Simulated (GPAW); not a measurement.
# Electron bands of Li₂S

Li₂S, cubic, space group Fm3̄m (No. 225); a = 5.689 Å. The bands below were taken from a PBE calculation by GPAW (a plane-wave cutoff of 600 eV). Dots are the computed points. Zero is the top of the valence band.

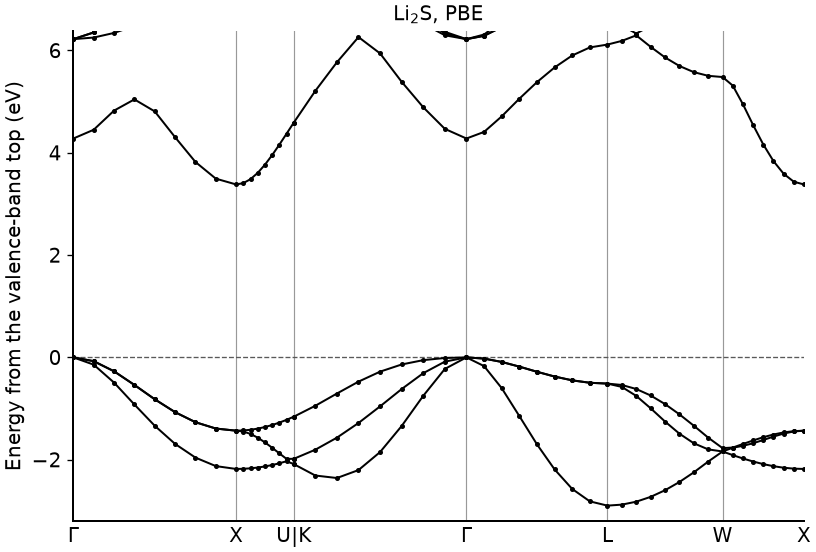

## Read from the plot

1. Where on the path does the valence band peak?
2. Where is the bottom of the conduction band?
3. Is the gap on this path direct, and how large is it?

## Answers

1. At Γ.
2. At X.
3. Indirect, 3.38 eV; the smallest vertical gap is 4.28 eV.

PBE as a rule gives too small a gap, so the measured one is probably larger.

Wall times in the study that this comes from, which may hold more runs than are used here (GPAW, PBE, Li2S, 3 atoms, cutoff 600 eV), all on 4 MPI ranks of Arm Neoverse V1, shared host:

| run | k-mesh | wall time |
| --- | --- | --- |
| SCF | 8×8×8 | 6.1 s |
| bands | – | 7.5 s |

Each time is that of one step. Some steps read the files of earlier runs, which need not all be listed here.
